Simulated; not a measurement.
# V_N in Li9S3N (Pm-3m), charge +3, part 2 of 2

Wanted: the geometry of V_N at charge +3 in Li9S3N (Pm-3m), and the states that it brings. We take a cell of 104 host atoms with 1 N taken out.

Plane-wave PAW DFT, PBEsol; relaxation and single points of a defect supercell at fixed charge in a uniform background.

So far: Set-up; Relaxation, PBEsol.

### 2. Relaxation, PBEsol (continued)

Level of this step: plane-wave PAW DFT, PBEsol; relaxation of all atoms of a defect supercell at fixed charge in a uniform background.

Step by step:

```csv
step,energy less that of the first step (eV),largest force component (eV/Å)
1,0.0000,0.8981
2,-1.7520,0.4071
3,-2.5950,0.2284
4,-2.7848,0.1695
5,-2.8445,0.0199
6,-2.8445,0.0199
```

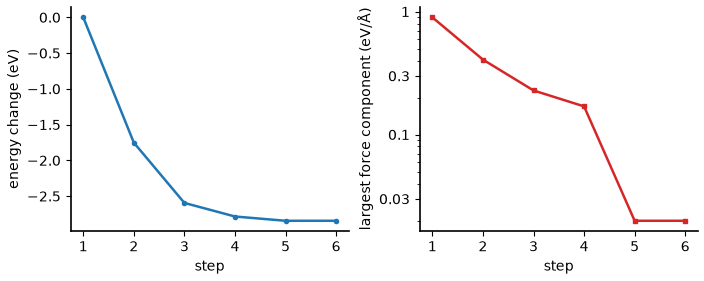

Energy and largest force along the relaxation.

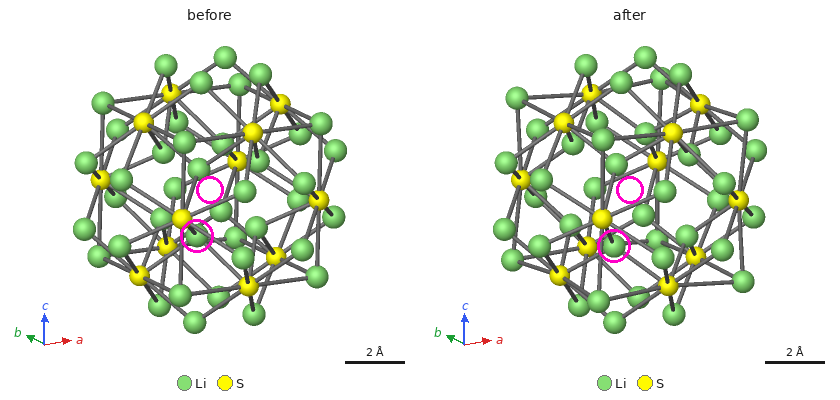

Before and after: the atoms that start within 5 Å of the centre. Li3, which moves most, is ringed if it is among them. A ring with no atom in it marks the empty centre.

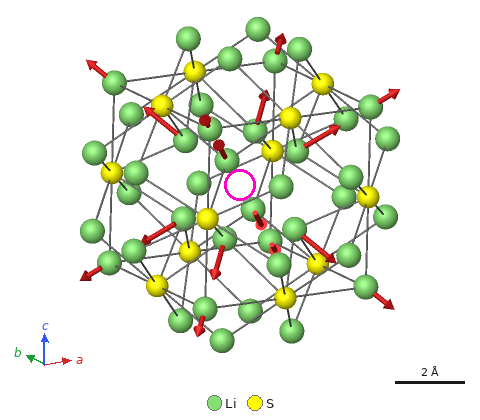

Displacements in the relaxation from the typed sites near the centre, exaggerated, the mean shift taken out; the longest in the cell stands for 0.48 Å. A ring marks the centre wherever it is empty.

The atoms that moved most (Å, from the sites as typed, ahead of the random displacement, the mean shift of all atoms taken out):

```csv
atom,dx,dy,dz,length
Li3,-0.277,-0.277,-0.274,0.478
Li93,0.273,0.274,0.276,0.476
Li69,0.274,-0.278,0.271,0.475
Li44,-0.275,0.274,0.274,0.475
Li27,-0.274,0.275,-0.273,0.475
Li60,0.273,-0.273,-0.274,0.473
Li87,0.273,0.272,-0.274,0.473
Li19,-0.272,-0.270,0.276,0.472
```

The largest force component ends at 0.0199 eV/Å, within the tolerance of 0.02 eV/Å. The energy fell by 2.84 eV, counted from the randomly displaced start.

Neighbours of the ideal centre at the end:

```csv
atom,distance (Å)
Li60,2.520
Li87,2.520
Li69,2.524
Li19,2.524
Li93,2.524
Li27,2.526
Li44,2.527
Li3,2.529
```

### 3. Single point on the relaxed structure

The relaxed structure is kept and the sampling changed to a 2×2×2 shifted mesh. This run also reports how far each state near the gap is spread.

The sampling is now a 2×2×2 shifted mesh.

The input, qp3.point/input.yaml:

```yaml
crystal:
  checkpoint: "../qp3.relax_smeared.run"
  host: checkpoint
total_charge: 3
basis:
  ecutwfc: 420
  xc_grid: 2
hamiltonian:
  xc: pbesol
kpoints:
  mp_grid: { grid: [2, 2, 2], shift: [0.5, 0.5, 0.5] }
scf:
  occupations: { method: fermi_dirac, width: 0.01 }
  max_iter: 100
output:
  forces: true
  eigenvalues: true
  charged_corrections:
    epsilon: 4.54
    static_epsilon: 11.18
    defect_position: [0.5, 0.5, 0.5]
  eigenstates: { localisation: true }
  populations: true
  band_densities: [{ bands: [v1, v1] }, { bands: [c1, c1] }]
  write_density: true
  write_potential: true
  volumetric_format: npy
  elf: true
checkpoint:
  read: "../qp3.relax_smeared.run"
  write: "../qp3.point.run"
  compress: false
  write_wavefunctions: false
  write_every: 100000
```

Launch:

```console
$ dft run input.yaml --threads 4 --pin off --max-ram 7536MiB --backend cpu --events-out ev --progress --plain --runs-dir out
```

Numbers of over 12 decimals in the logs are rounded to 6 here.

The log of the run:

```text
[...]
crystal.checkpoint: the structure is that of <dir>, a `relax` run, at its step 6: its result, under pbesol at a charge of 3 e; 103 atoms read, 0 with a starting moment; crystal.structure_sha256 for this input is
[...]
Crystal: 103 atoms, lattice volume = 1298.402 Å³
Basis set: ecut = 420 eV, 25413 PW (Γ), exchange–correlation on 150×150×150 points (8 copies of the dense FFT grid, shifted against one another)
Bands: 299, of which v1, the nominal top of the filled ones, is band 196 counted from 1 (195 counted from 0)
Symmetry: 1 space group operations
[...]
k-points: 4 of 8 (time reversal used)
[...]
Stability of the state it starts from, as read at its close in the unpolarized treatment: not read negative (Ritz values of 1 − χ₀K, real part plus size of imaginary part, from 1.0 to 1.8, by its mixing steps under no symmetry)
[...]
SCF iter   6: F=-38624.484266 eV  HF=-38624.484266 eV  |F-HF|=2.69e-9  |Δ(HF+E_count)|=   4.96e-9  Δρ=3.54e-7  dr2=4.53e-9  ethr=8.16e-12  ⟨swp⟩=17.8  Hψ=8443  notcnv=0
SCF 1 converged in 6 iterations: F = -38624.484266 eV  dr2 = 4.53e-9
[...]
SCF converged after 6 iterations
Free energy (F): -38624.484266 eV
[...]
Internal energy: -38624.484266 eV  (E = F + TS)
E sigma→0 (E₀):  -38624.484266 eV
Fermi energy:    3.930791 eV
[...]
--- Forces (eV/Å), atoms counted from 1 ---
  atom   1  Li     0.00085141    -0.01082339    -0.00150770
  atom   2  Li    -0.00071254    -0.00470881     0.00660227
  atom   3  Li     0.00048453     0.00815559     0.00031365
  [... 15 atoms left out ...]
  atom  19  Li    -0.00600169    -0.01356040    -0.00747692
  [... 7 atoms left out ...]
  atom  27  Li    -0.00583873    -0.00721449    -0.00858402
  [... 16 atoms left out ...]
  atom  44  Li     0.00309873     0.00783921     0.00253356
  [... 15 atoms left out ...]
  atom  60  Li    -0.00212530    -0.00598962    -0.00840751
  [... 8 atoms left out ...]
  atom  69  Li     0.00656052     0.00885709     0.00740683
  [... 17 atoms left out ...]
  atom  87  Li     0.00495995     0.01402075     0.00360577
  [... 2 atoms left out ...]
  atom  90  S     -0.00817631    -0.00412708     0.00742809
  [... 2 atoms left out ...]
  atom  93  Li     0.00328807    -0.00459108    -0.00280683
  [... 7 atoms left out ...]
  atom 101  S     -0.00875474    -0.00816115    -0.00422662
  [... 2 atoms left out ...]
  max |Σ_I F_I| component: 9.35e-7 eV/Å
--- Charged-cell corrections in eV (Makov–Payne, q = +3.000 e, ε = 4.540 of the electrons, 11.180 with the ions) ---
[...]
E_corr1          = +3.712019  (monopole, q²α_M/2εL)
  F Makov-Payne    = n/a  (the rows are of the electrons' constant alone; dft place-levels tells what screens the charge)
[...]
--- Band table (eV) ---
[...]
[... further k-points left out ...]
--- Löwdin populations: 103 sites ---
  site symbol       q [e]
     0     Li      2.3568
     1     Li      2.3544
     2     Li      2.3617
  [... 15 atoms left out ...]
    18     Li      2.3615
  [... 7 atoms left out ...]
    26     Li      2.3616
  [... 16 atoms left out ...]
    43     Li      2.3615
  [... 15 atoms left out ...]
    59     Li      2.3615
  [... 8 atoms left out ...]
    68     Li      2.3616
  [... 17 atoms left out ...]
    86     Li      2.3616
  [... 2 atoms left out ...]
    89      S      7.0661
  [... 2 atoms left out ...]
    92     Li      2.3617
  [... 7 atoms left out ...]
   100      S      7.0656
  [... 2 atoms left out ...]
  spilling = 0.015326 (of n_electrons = 392.000000)
--- Band densities, each state counted as filled ---
  window                                       electrons  max residual (eV)  cut levels
  bands: [v1, v1]                               2.000000             2.5e-9           1
  bands: [c1, c1]                               2.000000             2.7e-5           0
```

Run time: 80 s. Hardware: 4 threads of Intel Xeon 6975P-C (Granite Rapids), shared host; peak memory 6.2 GiB.

Under PBEsol at a 2×2×2 shifted mesh the largest force component on this structure is 0.02 eV/Å.

From eigenstates.tsv, first k-point; energies on the run's zero. The participation number counts the atoms that a state is spread over, of 103; bands count from 0.

```csv
spin,band,energy (eV),occupation,participation,largest share on,share
both,190,3.541,2.00,16.2,N52,0.16
both,191,3.555,2.00,13.4,N65,0.17
both,192,3.556,2.00,13.8,N26,0.20
both,193,3.576,2.00,10.8,N52,0.17
both,194,3.687,2.00,11.1,N91,0.20
both,195,3.687,2.00,11.0,N52,0.21
both,196,4.167,0.00,16.1,Li19,0.09
both,197,6.622,0.00,60.3,Li69,0.05
both,198,6.623,0.00,60.8,Li19,0.05
both,199,6.642,0.00,23.4,Li3,0.12
both,200,6.942,0.00,35.9,Li44,0.08
```

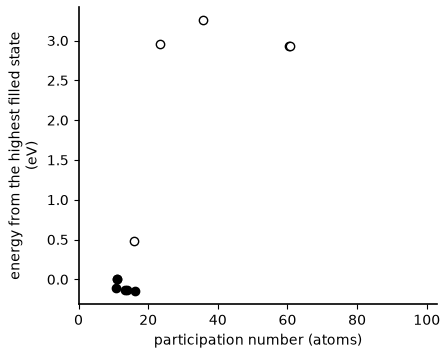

States next to the filling edge at the first k-point: energy against spread. Filled marks are occupied, open marks empty.

Under PBEsol at the first k-point of a 2×2×2 shifted mesh, the highest filled state is spread over 11 of 103 atoms, and the lowest empty one, 0.48 eV above it, is spread over 16 of 103 atoms.

Valence electrons by atom (Löwdin), nearest atoms first, with the excess over far atoms of the same element, which can also hold differences between inequivalent host sites (the log counts sites from 0):

```csv
atom,distance from the centre (Å),electrons,excess
Li60,2.52,2.362,0.008
Li87,2.52,2.362,0.008
Li69,2.52,2.362,0.008
Li19,2.52,2.362,0.008
Li93,2.52,2.362,0.008
Li27,2.53,2.362,0.008
Li44,2.53,2.362,0.008
Li3,2.53,2.362,0.008
```

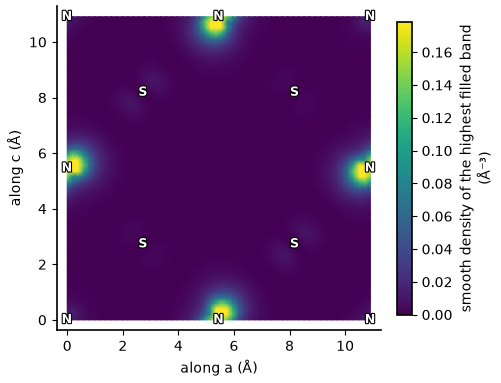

Smooth density of the highest filled band in the ac plane at fractional y = 0.500, through the centre, with atoms of S and N within 0.45 Å of it.

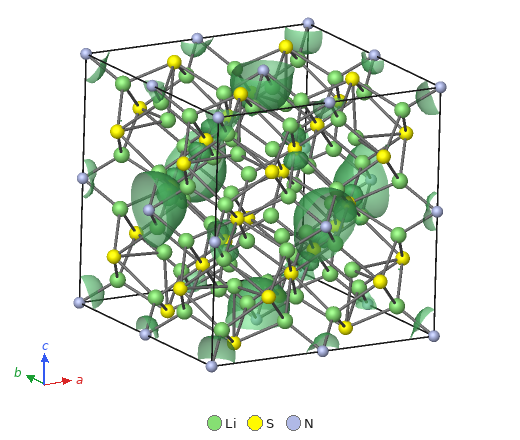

Surface of smooth density of the highest filled band = 0.005 Å⁻³, which holds about 70 % of the integral of its size.

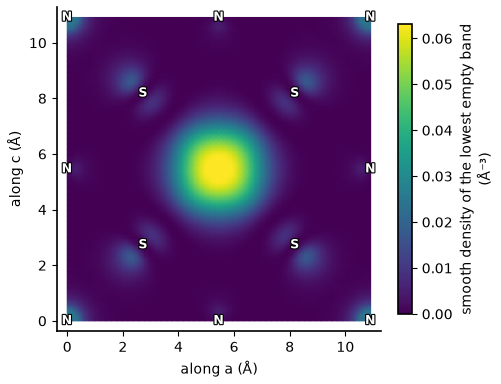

Smooth density of the lowest empty band in the ac plane at fractional y = 0.500, through the centre, with atoms of S and N within 0.45 Å of it.

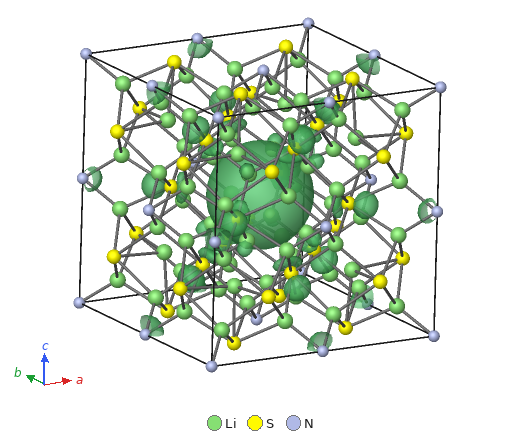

Surface of smooth density of the lowest empty band = 0.0058 Å⁻³, which holds about 70 % of the integral of its size.

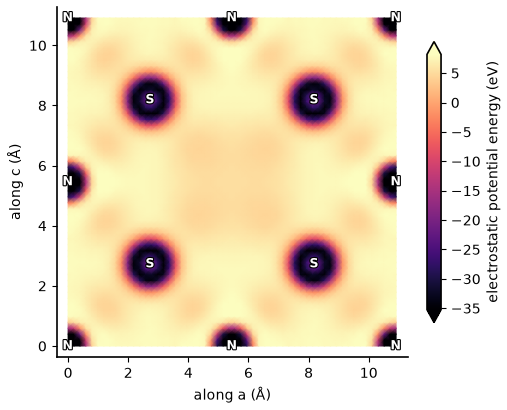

Electrostatic potential energy in the ac plane at fractional y = 0.500, through the centre, with atoms of S and N within 0.45 Å of it. With pseudopotentials it is smooth inside the atoms' cores, unlike the true potential.

From the caveats of place-levels on the PBEsol run of this state at a 2×2×2 shifted mesh, each cut to its opening words:

- charge +3: it parts from the run at its places by a charge that spreads by about 2.2 Å along one vector (1.9 Å or more is wide), by its potential at epsilon 4.54, taken [...]
- charge +3: its displacements don't fall off away from the defect: farther atoms stand 0.046 Å off the host's places

### 4. What came out

- charge: +3
- total moment: none, the run has no spin polarisation
- energy gained in the first finished relaxation of this state as set up: 2.84 eV, from the randomly displaced start
- largest displacement from the ideal sites: 0.48 Å
- atoms nearest to the centre: Li 2.52, Li 2.52, Li 2.52, Li 2.52, Li 2.52, Li 2.53, Li 2.53, Li 2.53 Å
- highest filled state at the first k-point: spread over 11 of 103 atoms
- lowest empty state at the first k-point: 0.48 eV above it, spread over 16 of 103 atoms

In words: At charge +3 the cell relaxes by 2.84 eV from its start (a figure that depends in part on that start) in its first finished relaxation; after the last one (PBEsol) atoms stand up to 0.48 Å from the ideal sites; at the first k-point the highest filled state is spread over 11 of 103 atoms and the lowest empty one lies 0.48 eV above it. place-levels (PBEsol) holds charge +3 at 2 μB (lowest) and 0 μB (0.02 eV over the lowest), and puts (+3/+2) at 0.00 eV (with band filling) above the valence top, with a gap of 2.37 eV. The energy fell by 2.844 eV from the randomly displaced start; against the sites as typed, Li3 ends farthest off, by 0.48 Å, once the mean shift is taken out. Fixed occupations did not converge here, and a width of 0.01 eV did. Keep in mind: PBEsol makes the gap too small and tends to spread out bound carriers.

[Logs are printed without paths, hosts, clocks, repeated set-up lines and the standing remarks that a program may print on its own settings, such as how far it seeks lower states.]

[Hosts, paths, dates, database ids (printed as entryN), source tags and the programs' standing remarks are cut or masked in the printed files.]

[A defect's name tells the site on which it was built; relaxed atoms can leave that site.]

[For some hosts the program warned that the k-mesh of the response run may be too coarse for force constants and the static dielectric constant; such warnings are not shown here.]
